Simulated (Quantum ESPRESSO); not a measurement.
**CrWO4 with and without spin polarisation**

Does CrWO4 keep a moment from a parallel start?

Program: Quantum ESPRESSO 7.5. Level of theory: PBE with U = 2.8 eV on Cr d (ortho-atomic projectors); plane waves with GBRV 1.5 PBE potentials, no spin-orbit coupling. Results are calculated unless marked as measured.

## Step 1: Set-up

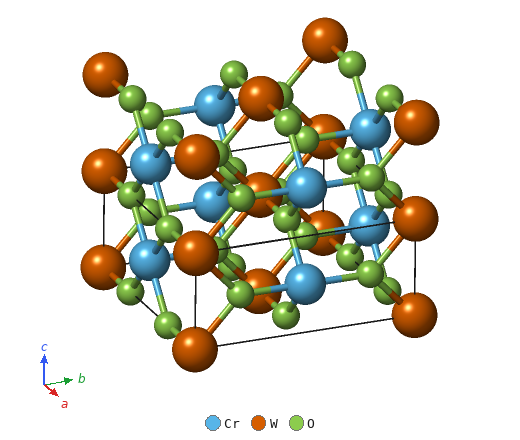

Start, viewed slightly off an axis; chromium blue, tungsten orange, oxygen green. 1×1×2 cells are drawn. This picture shows the conventional cell, with its axes. Some periodic images of atoms are drawn too.

As a file:

```cif
data_structure
_symmetry_space_group_name_H-M 'Cmmm'
_symmetry_Int_Tables_number 65
_cell_length_a 6.4726
_cell_length_b 6.7082
_cell_length_c 2.9235
_cell_angle_alpha 90.000
_cell_angle_beta 90.000
_cell_angle_gamma 90.000
_cell_volume 126.94
loop_
_atom_site_label
_atom_site_type_symbol
_atom_site_symmetry_multiplicity
_atom_site_Wyckoff_symbol
_atom_site_fract_x
_atom_site_fract_y
_atom_site_fract_z
_atom_site_occupancy
Cr1 Cr 2 c 0.50000 0.00000 0.50000 1
W1 W 2 a 0.00000 0.00000 0.00000 1
O1 O 4 j 0.50000 0.70470 0.50000 1
O2 O 4 g 0.70493 0.00000 0.00000 1
```

The cell comes from Materials Project 2023-11-01, a database of computed structures, and need not be the stable phase.

## Step 2: Start 1: ferro +

The signs are those of the starting moments on the seeded atoms, the atoms that are given a moment.

The input, pw.in:

```
&CONTROL
  calculation = 'scf'
  prefix = 'pwscf'
  outdir = './tmp'
  pseudo_dir = './pseudo'
  disk_io = 'nowf'
  tprnfor = .true.
  tstress = .true.
/
&SYSTEM
  ibrav = 0
  celldm(1) = 8
  nat = 6
  ntyp = 3
  ecutwfc = 40
  ecutrho = 280
  nbnd = 38
  occupations = 'smearing'
  smearing = 'fd'
  degauss = 0.00734986
  nspin = 2
  starting_magnetization(1) = 0.2143
  starting_magnetization(2) = 0
  starting_magnetization(3) = 0
/
&ELECTRONS
  conv_thr = 1.2d-08
  electron_maxstep = 150
  mixing_beta = 0.3
/
ATOMIC_SPECIES
Cr     51.9961 cr_pbe_v1.5.uspp.F.UPF
W     183.8400 w_pbe_v1.2.uspp.F.UPF
O      15.9990 o_pbe_v1.2.uspp.F.UPF
CELL_PARAMETERS alat
   0.7644691535557   -0.7922906183395    0.0000000000000
   0.7644691535557    0.7922906183395    0.0000000000000
   0.0000000000000    0.0000000000000    0.6905809338688
ATOMIC_POSITIONS crystal
Cr      0.5000000000    0.5000000000    0.5000000000
W       0.0000000000    0.0000000000    0.0000000000
O       0.7953028200    0.2046971700    0.5000000000
O       0.2046971700    0.7953028200    0.5000000000
O       0.7049335500    0.7049335500    0.0000000000
O       0.2950664500    0.2950664500    0.0000000000
K_POINTS automatic
8 8 8 0 0 0
HUBBARD {ortho-atomic}
U Cr-3d 2.8000
```

Run with:

```sh
$ OMP_NUM_THREADS=1 mpirun -n 2 pw.x -nk 2 -in pw.in > pw.out
```

The log of the run:

```text
Program PWSCF v.7.5 starts

     Message from routine setup:
     using ibrav=0 with symmetry is DISCOURAGED, use correct ibrav instead

     K-points division:     npool     =       2
     Subspace diagonalization in iterative solution of the eigenvalue problem:

     G-vector sticks info
     --------------------
     sticks:   dense  smooth     PW     G-vecs:    dense   smooth      PW
     Sum        1729     985    303                33905    14599    2567

     Using Slab Decomposition

     bravais-lattice index     =            0
     lattice parameter (alat)  =       8.0000  a.u.
     unit-cell volume          =     428.3108 (a.u.)^3
     number of atoms/cell      =            6
     number of atomic types    =            3
     number of electrons       =        52.00
     number of Kohn-Sham states=           38
     kinetic-energy cutoff     =      40.0000  Ry
     charge density cutoff     =     280.0000  Ry
     scf convergence threshold =      1.2E-08
     mixing beta               =       0.3000
     number of iterations used =            8  plain     mixing
     Exchange-correlation= SLA  PW   PBE  PBE
                           (   1   4   3   4   0   0   0)
     Hubbard projectors: ortho-atomic
     Hubbard parameters of DFT+U (Dudarev formulation) in eV:
     U(Cr-3d) =  2.8000

     Internal variables: lda_plus_u =T, lda_plus_u_kind = 0

     Internal variables: orbital_resolved =F, hub_pot_fix =F, apply_U = F

     celldm(1)=   8.000000  celldm(2)=   0.000000  celldm(3)=   0.000000
     celldm(4)=   0.000000  celldm(5)=   0.000000  celldm(6)=   0.000000

     crystal axes: (cart. coord. in units of alat)
               a(1) = (   0.764469  -0.792291   0.000000 )
               a(2) = (   0.764469   0.792291   0.000000 )
               a(3) = (   0.000000   0.000000   0.690581 )

     reciprocal axes: (cart. coord. in units 2 pi/alat)
               b(1) = (  0.654049 -0.631082  0.000000 )
               b(2) = (  0.654049  0.631082 -0.000000 )
               b(3) = ( -0.000000  0.000000  1.448056 )

     PseudoPot. # 1 for Cr read from file:
     cr_pbe_v1.5.uspp.F.UPF
     Pseudo is Ultrasoft + core correction, Zval = 14.0
     Generated by new atomic code, or converted to UPF format
     Using radial grid of  857 points,  6 beta functions with:
                l(1) =   0
                l(2) =   0
                l(3) =   1
                l(4) =   1
                l(5) =   2
                l(6) =   2
     Q(r) pseudized with  8 coefficients,  rinner =    0.950   0.950   0.950
                                                       0.950   0.950

     PseudoPot. # 2 for W  read from file:
     w_pbe_v1.2.uspp.F.UPF
     Pseudo is Ultrasoft + core correction, Zval = 14.0
     Generated by new atomic code, or converted to UPF format
     Using radial grid of  923 points,  8 beta functions with:
                l(1) =   0
                l(2) =   0
                l(3) =   0
                l(4) =   1
                l(5) =   1
                l(6) =   2
                l(7) =   2
                l(8) =   3
     Q(r) pseudized with  6 coefficients,  rinner =    1.350   1.350   1.350
                                                       1.350   1.350   1.350
                                                       1.350

     PseudoPot. # 3 for O  read from file:
     o_pbe_v1.2.uspp.F.UPF
     Pseudo is Ultrasoft + core correction, Zval =  6.0
     Generated by new atomic code, or converted to UPF format
     Using radial grid of  737 points,  5 beta functions with:
                l(1) =   0
                l(2) =   0
                l(3) =   1
                l(4) =   1
                l(5) =   2
     Q(r) pseudized with  8 coefficients,  rinner =    0.900   0.900   0.900
                                                       0.900   0.900

     atomic species   valence    mass     pseudopotential
     Cr               14.00    51.99610     Cr( 1.00)
     W                14.00   183.84000     W ( 1.00)
     O                 6.00    15.99900     O ( 1.00)

     Starting magnetic structure
     atomic species   magnetization
     Cr              0.214
     W               0.000
     O               0.000

      8 Sym. Ops., with inversion, found

   Cartesian axes

     site n.     atom                  positions (alat units)
         1        Cr     tau(   1) = (   0.7644692   0.0000000   0.3452905  )
         2        W      tau(   2) = (   0.0000000   0.0000000   0.0000000  )
         3        O      tau(   3) = (   0.7644691  -0.4679313   0.3452905  )
         4        O      tau(   4) = (   0.7644691   0.4679313   0.3452905  )
         5        O      tau(   5) = (   1.0777999   0.0000000   0.0000000  )
         6        O      tau(   6) = (   0.4511384   0.0000000   0.0000000  )

     number of k points=   105  Fermi-Dirac smearing, width (Ry)=  0.0073

     Number of k-points >= 100: set verbosity='high' to print them.

     Dense  grid:    33905 G-vectors     FFT dimensions: (  48,  48,  30)

     Smooth grid:    14599 G-vectors     FFT dimensions: (  36,  36,  24)

     Check: negative core charge=   -0.000004
     Generating pointlists ...
     new r_m :   0.1923 (alat units)  1.5387 (a.u.) for type    1
     new r_m :   0.1861 (alat units)  1.4888 (a.u.) for type    2
     new r_m :   0.1861 (alat units)  1.4888 (a.u.) for type    3

     Initial potential from superposition of free atoms

     starting charge      50.8996, renormalised to      52.0000

     negative rho (up, down):  3.333E-02 3.290E-02

     STARTING HUBBARD OCCUPATIONS:

     =================== HUBBARD OCCUPATIONS ===================
     ------------------------ ATOM    1 ------------------------
     Tr[ns(  1)] (up, down, total) =   3.40000  0.00000  3.40000
     Atomic magnetic moment for atom   1 =   3.40000
     [... lines left out ...]
     Number of occupied Hubbard levels =    3.4000

     Atomic wfc used for Hubbard projectors are orthogonalized

     Starting wfcs are   39 randomized atomic wfcs

     Self-consistent Calculation

     iteration #  1     ecut=    40.00 Ry     beta= 0.30
     Davidson diagonalization with overlap
     ethr =  1.00E-02,  avg # of iterations =  4.7

     =================== HUBBARD OCCUPATIONS ===================
     ------------------------ ATOM    1 ------------------------
     Tr[ns(  1)] (up, down, total) =   4.20871  0.43285  4.64156
     Atomic magnetic moment for atom   1 =   3.77586
     [... lines left out ...]
     Number of occupied Hubbard levels =    4.6416

     negative rho (up, down):  3.205E-02 3.280E-02

     total energy              =    -463.13396195 Ry
     estimated scf accuracy    <       3.45990222 Ry

     total magnetization       =     4.00 Bohr mag/cell
     absolute magnetization    =     4.04 Bohr mag/cell

     iteration #  2     ecut=    40.00 Ry     beta= 0.30
     Davidson diagonalization with overlap
     ethr =  6.65E-03,  avg # of iterations =  2.1

     negative rho (up, down):  3.272E-02 3.340E-02

     total energy              =    -463.09948749 Ry
     estimated scf accuracy    <       5.63393280 Ry

     total magnetization       =     1.27 Bohr mag/cell
     absolute magnetization    =     1.74 Bohr mag/cell

     iteration #  3     ecut=    40.00 Ry     beta= 0.30
     Davidson diagonalization with overlap
     ethr =  6.65E-03,  avg # of iterations =  1.6

     negative rho (up, down):  3.251E-02 3.371E-02

     total energy              =    -463.94641065 Ry
     estimated scf accuracy    <       0.83576412 Ry

     total magnetization       =     3.80 Bohr mag/cell
     absolute magnetization    =     3.91 Bohr mag/cell

     [... further iterations left out ...]

     iteration # 11     ecut=    40.00 Ry     beta= 0.30
     Davidson diagonalization with overlap
     ethr =  2.39E-08,  avg # of iterations =  1.1

     negative rho (up, down):  3.273E-02 3.626E-02

     total energy              =    -464.02036091 Ry
     estimated scf accuracy    <       0.00000251 Ry

     total magnetization       =     3.24 Bohr mag/cell
     absolute magnetization    =     3.45 Bohr mag/cell

     iteration # 12     ecut=    40.00 Ry     beta= 0.30
     Davidson diagonalization with overlap
     ethr =  4.82E-09,  avg # of iterations =  2.0

     negative rho (up, down):  3.273E-02 3.626E-02

     total energy              =    -464.02036191 Ry
     estimated scf accuracy    <       0.00000009 Ry

     total magnetization       =     3.24 Bohr mag/cell
     absolute magnetization    =     3.45 Bohr mag/cell

     iteration # 13     ecut=    40.00 Ry     beta= 0.30
     Davidson diagonalization with overlap
     ethr =  1.72E-10,  avg # of iterations =  3.7

     negative rho (up, down):  3.273E-02 3.626E-02

     total energy              =    -464.02036222 Ry
     estimated scf accuracy    <       0.00000002 Ry

     total magnetization       =     3.24 Bohr mag/cell
     absolute magnetization    =     3.45 Bohr mag/cell

     iteration # 14     ecut=    40.00 Ry     beta= 0.30
     Davidson diagonalization with overlap
     ethr =  3.87E-11,  avg # of iterations =  2.0

     negative rho (up, down):  3.273E-02 3.625E-02

     Magnetic moment per site  (integrated on atomic sphere of radius R)
     atom   1 (R=0.192)  charge= 10.8695  magn=  2.5009
     atom   2 (R=0.186)  charge=  8.3491  magn=  0.1089
     atom   3 (R=0.186)  charge=  5.3422  magn= -0.0109
     atom   4 (R=0.186)  charge=  5.3422  magn= -0.0109
     atom   5 (R=0.186)  charge=  5.3622  magn= -0.0138
     atom   6 (R=0.186)  charge=  5.3622  magn= -0.0138

     End of self-consistent calculation

     =================== HUBBARD OCCUPATIONS ===================
     ------------------------ ATOM    1 ------------------------
     Tr[ns(  1)] (up, down, total) =   3.59400  0.53761  4.13161
     Atomic magnetic moment for atom   1 =   3.05639
     [... lines left out ...]
     Number of occupied Hubbard levels =    4.1316

     Number of k-points >= 100: set verbosity='high' to print the bands.

     the Fermi energy is    12.8721 ev

!    total energy              =    -464.02036248 Ry
     estimated scf accuracy    <          3.5E-09 Ry
     smearing contrib. (-TS)   =      -0.00224107 Ry
     internal energy E=F+TS    =    -464.01812141 Ry

     The total energy is F=E-TS. E is the sum of the following terms:
     one-electron contribution =    -159.09292686 Ry
     hartree contribution      =     107.01546203 Ry
     xc contribution           =     -93.04360037 Ry
     ewald contribution        =    -318.99508894 Ry
     Hubbard energy            =       0.09803273 Ry

     total magnetization       =     3.24 Bohr mag/cell
     absolute magnetization    =     3.45 Bohr mag/cell

     convergence has been achieved in  14 iterations

     negative rho (up, down):  3.273E-02 3.625E-02

     Forces acting on atoms (cartesian axes, Ry/au):

     atom    1 type  1   force =     0.00000000    0.00000000    0.00000000
     atom    2 type  2   force =     0.00000000    0.00000000    0.00000000
     atom    3 type  3   force =     0.00000000    0.00063713    0.00000000
     atom    4 type  3   force =    -0.00000000   -0.00063713    0.00000000
     atom    5 type  3   force =     0.00324987    0.00000000    0.00000000
     atom    6 type  3   force =    -0.00324987    0.00000000    0.00000000

     Total force =     0.004683     Total SCF correction =     0.000081

     Computing stress (Cartesian axis) and pressure

     negative rho (up, down):  3.273E-02 3.625E-02
          total   stress  (Ry/bohr**3)                   (kbar)     P=       65.79
   0.00042057   0.00000000   0.00000000           61.87        0.00        0.00
   0.00000000   0.00047323   0.00000000            0.00       69.62        0.00
   0.00000000   0.00000000   0.00044798            0.00        0.00       65.90

=------------------------------------------------------------------------------=
   JOB DONE.
=------------------------------------------------------------------------------=
```

The job ended after 2.9 min (2 MPI ranks of Arm Neoverse V2, shared host; peak memory 0.65 GiB).

Spin moment in the atom's sphere by atom:

```csv
atom,spin moment in the atom's sphere (μB)
Cr1,2.50
W2,0.11
O3,-0.01
O4,-0.01
O5,-0.01
O6,-0.01
```

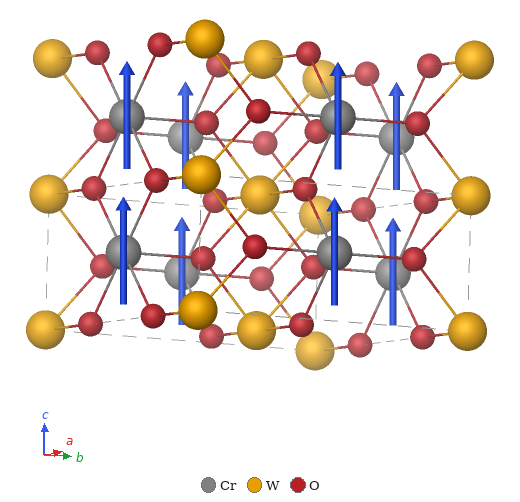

Spin moment in the atom's sphere as arrows, the longest 2.50 μB. Up and down stand for the sign. Arrows give size and sign along the axis of quantisation, drawn up and down the page. 1×1×2 conventional cells are drawn. Some periodic images of atoms are drawn too.

Read from the output:

```yaml
smearing_term_ts: 0.03049 eV
pressure: 6.579 GPa
magnetization: 3.244 μB
absolute_magnetization: 3.445 μB
final_state: ferromagnetic
```

(Part 1 of 2 ends here.)

[Logs and program files are shortened in this print: banners, set-up blocks, solver, clock and traceback lines can be left out without a mark of their own.]

[Logs are printed without paths, hosts, clocks, repeated set-up lines and the standing remarks that a program may print on its own settings, such as how far it seeks lower states.]

[Hosts, paths, dates, database ids (printed as entryN), source tags and the programs' standing remarks are cut or masked in the printed files.]

[Where a cell is said to come from a database of computed structures, the database is the Materials Project.]
